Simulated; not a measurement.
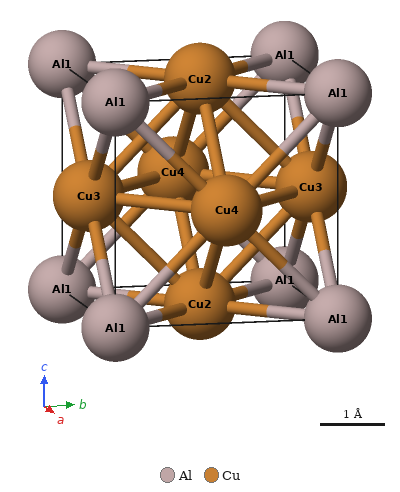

Figure 1. The structure (ball-and-stick view of the cell of the calculation, seen slightly off an axis; atoms are numbered from 1 in the order of the input). Near neighbours in the crystal (not all of them lie inside the picture): Al has 12 Cu at 2.54 Å; Cu has 4 Al at 2.54 Å and 8 Cu at 2.54 Å.

## Elastic-constant calculation, with input and output: AlCu$_{3}$ (part 1 of 2)

AlCu$_{3}$ (Pm-3m, 4 atoms in the cell), computed with DFT LDA, scalar-relativistic, plane waves, PAW, no spin polarisation.

The structure derives from a Materials Project entry. It belongs to a series of runs on one base structure; here: response run with amp0.0002. Figures and captions count atoms from 1; the log counts them from 0 in places.

## Input
```yaml
crystal:
  lattice:
    - [3.5895784725, 0.0, 0.0]
    - [0.0, 3.5895784725, 0.0]
    - [0.0, 0.0, 3.5895784725]
  atoms:
    - { symbol: Al, position: [0.0, 0.0, 0.0] }
    - { symbol: Cu, position: [0.5, 0.5, 0.0] }
    - { symbol: Cu, position: [0.5, 0.0, 0.5] }
    - { symbol: Cu, position: [0.0, 0.5, 0.5] }
basis:
  ecutwfc: 420
kpoints:
  mp_grid: { grid: [12, 12, 12] }
hamiltonian:
  xc: lda
scf:
  occupations: { method: fermi_dirac, width: 0.15 }
output:
  forces: true
  stress: true
  eigenvalues: true
elastic:
  mode: relaxed_ion
  stencil: two_point
  amplitude: 0.0002
```

Machine: 1 thread of Arm Neoverse V2, 24 GiB of memory available, shared host.

Launch command:
```bash
dft run input.yaml --threads 1 --pin off --max-ram 3072MiB --backend cpu --events-out ev --progress --plain --runs-dir out
```

## Output
```
Warning: elastic: elastic.amplitude = 2e-4 is under 1e-3, the smallest value that the input manual advises. Under elastic.basis: reselect (the default) a strained cell's stress can jump where the strain carries plane waves across the cutoff. Elastic constants are stress differences divided by the amplitude, so the smaller the amplitude, the larger the error that such a jump leaves in a constant, and tightening scf.convergence.dr2_threshold does not remove it. Raise elastic.amplitude, ideally to the default, 2e-3. If the run also warns that a relaxation is far from harmonic, what that warning says about the amplitude concerns its own fault, not this one: still raise the amplitude to the default, but no further, and follow that warning's own remedy on the run at the default, whether or not it returns there. If that remedy is a smaller amplitude, do not go under 1e-3, or this warning returns. A higher basis.ecutwfc may shrink the jumps, but this warning looks only at elastic.amplitude and elastic.basis, and still prints. The manual's entry on elastic.amplitude has measured examples
band count auto-derived: 38 (N_el = 60.0; filled up to band 30; 36 by the electrons, moments and atoms)
Engine: dft, aarch64-unknown-linux-gnu
Pseudopotentials: kind: paw
Pseudopotential: Al, paw, valence charge 3, recommended cutoff 420 eV (normal), Al.paw
Pseudopotential: Cu, paw, valence charge 19, recommended cutoff 420 eV (normal), Cu.paw
Functional definition: SPW92
  exchange = slater_x
  correlation = pw_c
Crystal: 4 atoms, lattice volume = 46.252 Å³
Basis set: ecut = 420 eV, 895 PW (Γ)
Bands: 38, of which v1, the nominal top of the filled ones, is band 30 counted from 1 (29 counted from 0)
Symmetry: 48 space group operations
Space group: Pm-3m (ITA 221), of the structure as read, at distance tolerance 3.6e-5 Å
k-points: 84 of 1728
Non-local potential: Al, projectors of the file, l = 0: 2, l = 1: 2, l = 2: 1
Non-local potential: Cu, projectors of the file, l = 0: 3, l = 1: 2, l = 2: 3, l = 3: 1
PAW form: soft (Blöchl's): semilocal exchange-correlation on the pseudo side does not see the compensation charge
PAW frozen core: Al, regenerated for the run's functional, and the local potential with it (the file was generated under x = pbe(κ = 0.804, μ = 0.2195149727645171), c = pbe(β = 0.06672455060314922))
PAW frozen core: Cu, regenerated for the run's functional, and the local potential with it (the file was generated under x = pbe(κ = 0.804, μ = 0.2195149727645171), c = pbe(β = 0.06672455060314922))
PAW one-centre angular grid: Al, 110 points (default); XC on 64 Gauss nodes
PAW one-centre angular grid: Cu, 590 points (default); XC on 64 Gauss nodes
Initial density: superposition of atomic densities (neutral atoms: chi_scale 0, normalization atom), corrected by the library's trained network
Initial wavefunctions: pseudopotential atomic-orbital guess
Functional: x = slater, c = lda
SCF iter   1: F=—  HF=-20180.890525 eV  |F-HF|=—  |Δ(HF+E_count)|=         —  Δρ=1.49e-2  dr2=4.04e-2  ethr=1.77e-3  ⟨swp⟩=5.6  Hψ=12022  notcnv=0  defer=21
preconditioner: auto → Kerker (q_TF=auto, 2.849 Å⁻¹)  [metal: Δε(μ)=0.007 eV  Ē_g=10.662 eV  σ=0.150 eV  W_gap=0.01  n_scr=18 (ndim 8)  ℏωp=32.8 eV  f_vac=0.001  D(μ)=1.13/eV (n_scr^D=6)]
SCF iter   2: F=—  HF=-20180.878258 eV  |F-HF|=—  |Δ(HF+E_count)|=   1.23e-2  Δρ=2.27e-3  dr2=1.90e-3  ethr=6.73e-5  ⟨swp⟩=2.0  Hψ=5624  notcnv=0  defer=29
SCF iter   3: F=—  HF=-20180.877731 eV  |F-HF|=—  |Δ(HF+E_count)|=   5.28e-4  Δρ=1.91e-3  dr2=7.96e-4  ethr=3.17e-6  ⟨swp⟩=2.3  Hψ=4341  notcnv=0  defer=29
SCF iter   4: F=—  HF=-20180.877528 eV  |F-HF|=—  |Δ(HF+E_count)|=   2.03e-4  Δρ=2.92e-4  dr2=4.63e-5  ethr=1.33e-6  ⟨swp⟩=1.0  Hψ=3083  notcnv=0  defer=29
SCF iter   5: F=—  HF=-20180.877513 eV  |F-HF|=—  |Δ(HF+E_count)|=   1.42e-5  Δρ=7.89e-5  dr2=3.93e-6  ethr=7.71e-8  ⟨swp⟩=1.6  Hψ=3347  notcnv=0  defer=29
SCF iter   6: F=—  HF=-20180.877518 eV  |F-HF|=—  |Δ(HF+E_count)|=   4.36e-6  Δρ=1.74e-5  dr2=1.39e-7  ethr=6.54e-9  ⟨swp⟩=2.0  Hψ=4439  notcnv=0  defer=29
SCF iter   7: F=—  HF=-20180.877518 eV  |F-HF|=—  |Δ(HF+E_count)|=   3.03e-8  Δρ=7.31e-6  dr2=3.06e-8  ethr=2.31e-10  ⟨swp⟩=2.1  Hψ=5170  notcnv=0  defer=29
SCF iter   8: F=—  HF=-20180.877518 eV  |F-HF|=—  |Δ(HF+E_count)|=   7.93e-9  Δρ=1.87e-6  dr2=2.43e-9  ethr=5.10e-11  ⟨swp⟩=2.0  Hψ=4458  notcnv=0  defer=29
SCF iter   9: F=—  HF=-20180.877518 eV  |F-HF|=—  |Δ(HF+E_count)|=  9.82e-10  Δρ=4.92e-7  dr2=1.46e-10  ethr=4.06e-12  ⟨swp⟩=2.1  Hψ=4517  notcnv=0  defer=29
SCF iter  10: F=—  HF=-20180.877518 eV  |F-HF|=—  |Δ(HF+E_count)|=  4.37e-11  Δρ=6.42e-8  dr2=2.03e-12  ethr=2.43e-13 (applied; sched 1.00e-12)  ⟨swp⟩=2.0  Hψ=4134  notcnv=0  defer=107
SCF iter  11: F=-20180.877518 eV  HF=-20180.877518 eV  |F-HF|=3.64e-12  |Δ(HF+E_count)|=    0.00e0  Δρ=1.41e-8  dr2=5.67e-14  ethr=1.00e-12  ⟨swp⟩=5.9  Hψ=14505  notcnv=0
SCF 1 converged in 11 iterations: F = -20180.877518 eV  dr2 = 5.67e-14
  greatest PAW one-centre occupation: 1.000 electrons in one spin orbital (limit 2), on the Cu atom at site 2 (counted from 0), in its partial waves of l = 0
Crystal: 4 atoms, lattice volume = 46.243 Å³
Symmetry: 16 space group operations
k-points: 196 of 1728
Initial density: handed on by an earlier stage of this run
Initial wavefunctions: those handed on with the density
iter 1 solved again at ethr=4.83e-9 eV; its pass at ethr=3.10e-3 eV (dr2=2.90e-6 eV) is discarded
SCF iter   1: F=—  HF=-20180.877514 eV  |F-HF|=—  |Δ(HF+E_count)|=         —  Δρ=9.03e-5  dr2=2.70e-6  ethr=4.83e-9  ⟨swp⟩=2.4  Hψ=30520  notcnv=0  defer=2
preconditioner: auto → Kerker (q_TF=auto, 2.849 Å⁻¹)  [metal: Δε(μ)=0.050 eV  Ē_g=10.703 eV  σ=0.150 eV  W_gap=0.08  n_scr=18 (ndim 8)  ℏωp=32.8 eV  f_vac=0.001  D(μ)=1.12/eV (n_scr^D=6)]
SCF iter   2: F=—  HF=-20180.877513 eV  |F-HF|=—  |Δ(HF+E_count)|=   4.56e-7  Δρ=1.91e-5  dr2=2.00e-7  ethr=4.50e-9  ⟨swp⟩=2.2  Hψ=9576  notcnv=0  defer=2
SCF iter   3: F=—  HF=-20180.877513 eV  |F-HF|=—  |Δ(HF+E_count)|=   8.80e-8  Δρ=1.53e-5  dr2=1.22e-7  ethr=3.33e-10  ⟨swp⟩=2.1  Hψ=10277  notcnv=0  defer=2
SCF iter   4: F=—  HF=-20180.877513 eV  |F-HF|=—  |Δ(HF+E_count)|=   2.10e-8  Δρ=3.88e-6  dr2=6.69e-9  ethr=2.04e-10  ⟨swp⟩=2.4  Hψ=9805  notcnv=0  defer=2
SCF iter   5: F=—  HF=-20180.877513 eV  |F-HF|=—  |Δ(HF+E_count)|=   2.03e-9  Δρ=1.18e-6  dr2=7.79e-10  ethr=1.11e-11  ⟨swp⟩=2.0  Hψ=10666  notcnv=0  defer=2
SCF iter   6: F=—  HF=-20180.877513 eV  |F-HF|=—  |Δ(HF+E_count)|=  1.82e-11  Δρ=3.12e-7  dr2=6.82e-11  ethr=1.30e-12  ⟨swp⟩=2.0  Hψ=10522  notcnv=0  defer=2
SCF iter   7: F=—  HF=-20180.877513 eV  |F-HF|=—  |Δ(HF+E_count)|=  2.55e-11  Δρ=2.94e-7  dr2=2.53e-11  ethr=1.14e-13 (applied; sched 1.00e-12)  ⟨swp⟩=2.0  Hψ=11175  notcnv=0  defer=122
SCF iter   8: F=—  HF=-20180.877513 eV  |F-HF|=—  |Δ(HF+E_count)|=  7.28e-12  Δρ=6.93e-8  dr2=1.50e-12  ethr=4.21e-14 (applied; sched 1.00e-12)  ⟨swp⟩=2.0  Hψ=10476  notcnv=0  defer=170
SCF iter   9: F=-20180.877513 eV  HF=-20180.877513 eV  |F-HF|=7.28e-12  |Δ(HF+E_count)|=  3.64e-12  Δρ=1.14e-8  dr2=4.21e-14  ethr=1.00e-12  ⟨swp⟩=2.9  Hψ=27576  notcnv=0
SCF 2 converged in 9 iterations: F = -20180.877513 eV  dr2 = 4.21e-14
  greatest PAW one-centre occupation: 1.000 electrons in one spin orbital (limit 2), on the Cu atom at site 3 (counted from 0), in its partial waves of l = 0
Crystal: 4 atoms, lattice volume = 46.261 Å³
iter 1 solved again at ethr=1.00e-12 eV; its pass at ethr=3.10e-3 eV (dr2=3.17e-11 eV) is discarded
SCF iter   1: F=—  HF=-20180.877513 eV  |F-HF|=—  |Δ(HF+E_count)|=         —  Δρ=6.81e-7  dr2=2.96e-11  ethr=1.00e-12  ⟨swp⟩=2.9  Hψ=30378  notcnv=0  defer=4
preconditioner: auto → Kerker (q_TF=auto, 2.849 Å⁻¹)  [metal: Δε(μ)=0.051 eV  Ē_g=10.700 eV  σ=0.150 eV  W_gap=0.08  n_scr=18 (ndim 8)  ℏωp=32.8 eV  f_vac=0.001  D(μ)=1.12/eV (n_scr^D=6)]
SCF iter   2: F=—  HF=-20180.877513 eV  |F-HF|=—  |Δ(HF+E_count)|=    0.00e0  Δρ=3.49e-7  dr2=7.39e-12  ethr=4.94e-14 (applied; sched 1.00e-12)  ⟨swp⟩=1.0  Hψ=7183  notcnv=0  defer=170
SCF iter   3: F=—  HF=-20180.877513 eV  |F-HF|=—  |Δ(HF+E_count)|=    0.00e0  Δρ=4.96e-8  dr2=4.17e-13  ethr=1.23e-14 (applied; sched 1.00e-12)  ⟨swp⟩=1.5  Hψ=8761  notcnv=0  defer=171
SCF iter   4: F=-20180.877513 eV  HF=-20180.877513 eV  |F-HF|=3.64e-12  |Δ(HF+E_count)|=  3.64e-12  Δρ=1.04e-8  dr2=3.79e-14  ethr=1.00e-12  ⟨swp⟩=4.0  Hψ=24661  notcnv=0
SCF 3 converged in 4 iterations: F = -20180.877513 eV  dr2 = 3.79e-14
  greatest PAW one-centre occupation: 1.000 electrons in one spin orbital (limit 2), on the Cu atom at site 1 (counted from 0), in its partial waves of l = 0
Symmetry: 8 space group operations
k-points: 301 of 1728
iter 1 solved again at ethr=6.82e-11 eV; its pass at ethr=3.10e-3 eV (dr2=4.09e-8 eV) is discarded
SCF iter   1: F=—  HF=-20180.877512 eV  |F-HF|=—  |Δ(HF+E_count)|=         —  Δρ=1.19e-5  dr2=2.83e-8  ethr=6.82e-11  ⟨swp⟩=3.3  Hψ=53728  notcnv=0  defer=2
preconditioner: auto → Kerker (q_TF=auto, 2.849 Å⁻¹)  [metal: Δε(μ)=0.051 eV  Ē_g=10.702 eV  σ=0.150 eV  W_gap=0.08  n_scr=18 (ndim 8)  ℏωp=32.8 eV  f_vac=0.001  D(μ)=1.12/eV (n_scr^D=6)]
SCF iter   2: F=—  HF=-20180.877512 eV  |F-HF|=—  |Δ(HF+E_count)|=   7.99e-9  Δρ=6.94e-6  dr2=1.20e-8  ethr=4.71e-11  ⟨swp⟩=1.0  Hψ=11040  notcnv=0  defer=2
SCF iter   3: F=—  HF=-20180.877512 eV  |F-HF|=—  |Δ(HF+E_count)|=   3.45e-9  Δρ=1.15e-6  dr2=5.54e-10  ethr=2.00e-11  ⟨swp⟩=1.1  Hψ=11119  notcnv=0  defer=2
SCF iter   4: F=—  HF=-20180.877512 eV  |F-HF|=—  |Δ(HF+E_count)|=  1.67e-10  Δρ=1.08e-7  dr2=2.70e-12  ethr=9.23e-13 (applied; sched 1.00e-12)  ⟨swp⟩=1.9  Hψ=14064  notcnv=0  defer=3
SCF iter   5: F=—  HF=-20180.877512 eV  |F-HF|=—  |Δ(HF+E_count)|=    0.00e0  Δρ=4.64e-8  dr2=4.98e-13  ethr=4.50e-15 (applied; sched 1.00e-12)  ⟨swp⟩=2.1  Hψ=17659  notcnv=0  defer=276
SCF iter   6: F=-20180.877512 eV  HF=-20180.877512 eV  |F-HF|=3.64e-12  |Δ(HF+E_count)|=    0.00e0  Δρ=1.85e-8  dr2=7.75e-14  ethr=1.00e-12  ⟨swp⟩=4.0  Hψ=39139  notcnv=0
SCF 4 converged in 6 iterations: F = -20180.877512 eV  dr2 = 7.75e-14
iter 1 solved again at ethr=1.00e-12 eV; its pass at ethr=3.10e-3 eV (dr2=5.24e-11 eV) is discarded
```

Timing: the LDA elastic-constant run behind this (4 atoms in its input) took 70 s on one thread of Arm Neoverse V2. The machine was shared, so the time is rough. The program was a development build.
